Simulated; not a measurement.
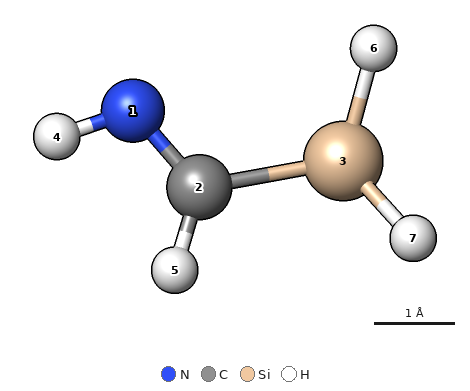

*The structure (ball-and-stick view, seen on its broad side; atoms are numbered from 1 in the order of the input).*

Run report: CH₄NSi, single-point calculation

System: CH₄NSi, multiplicity 2, SMILES N=C[SiH2].
Method: UKS PBE-D4/def2-TZVPP.

The geometry is a minimum found at another level. The geometry comes from this level: PBE0-D4/def2-TZVP.

Input
```yaml
crystal:
  periodic: [false, false, false]
  atoms:
    - {symbol: N, position_ang: [-1.520982, -0.139002, -0.122356]}
    - {symbol: C, position_ang: [-0.312795, -0.042750, -0.519123]}
    - {symbol: Si, position_ang: [1.006516, 0.525702, 0.666314]}
    - {symbol: H, position_ang: [-2.141355, -0.434504, -0.878705]}
    - {symbol: H, position_ang: [-0.015495, -0.238147, -1.560725]}
    - {symbol: H, position_ang: [0.635002, 0.341857, 2.089287]}
    - {symbol: H, position_ang: [2.349119, -0.013165, 0.325308]}
basis:
  gaussian: {orbitals: def2-TZVPP}
magnetization: {spin_polarized: true, initial_magnetization: 1}
hamiltonian: {xc: pbe, dispersion: d4}
```

Machine: 2 threads of Arm Neoverse V2, 23 GiB of memory available, shared host.

Launch command:
```bash
dft run in.yaml --threads 2 --pin off --events-out ev --progress --plain --max-ram 4352MiB
```

What the program printed
```
Functional definition: PBE
  name "PBE"
  cite "Perdew, Burke & Ernzerhof, Phys. Rev. Lett. 77, 3865 (1996) doi:10.1103/PhysRevLett.77.3865"
  parent pbe
  parameter kappa = 0.804
  parameter beta = 0.06672455060314922
  exchange = pbe_x(kappa = kappa, mu = beta*pi^2/3)
  correlation = pbe_c(beta = beta)
859 factors; their error is unknown
mean field evaluation 1: about -10445.5885 eV, gradient 5.5e1 eV
mean field evaluation 2: about -10251.0233 eV, gradient 1.5e2 eV
mean field evaluation 4: about -10451.0016 eV, gradient 4.1e1 eV
mean field evaluation 8: about -10461.4394 eV, gradient 3.8e-1 eV
mean field evaluation 16: about -10461.4157 eV, gradient 1.6e-3 eV
mean field -10461.41569436 eV, -384.4499357657 hartree, gradient 6.9e-5 eV, S^2 0.755961; 0 other end points of the search recorded, 0 dependent functions left out
reference -10461.41573285 eV, -384.4499371798 hartree; 16, 15 occupied and 144, 145 virtual orbitals, 859 factors
Total energy: -10461.53350710 eV, -384.4542653039 hartree
```

Summary

| quantity | value |
| --- | --- |
| outcome | converged |
| total energy | −10461.5335 eV |
| mean-field energy | −10461.4157 eV |
| dispersion energy | −0.1178 eV |
| ⟨S²⟩ | 0.756 |
| SCF solution under orbital rotations | stable |
| wall time | 2.3 s (CPU time 4.4 s) |
| peak memory | 0.18 GiB |
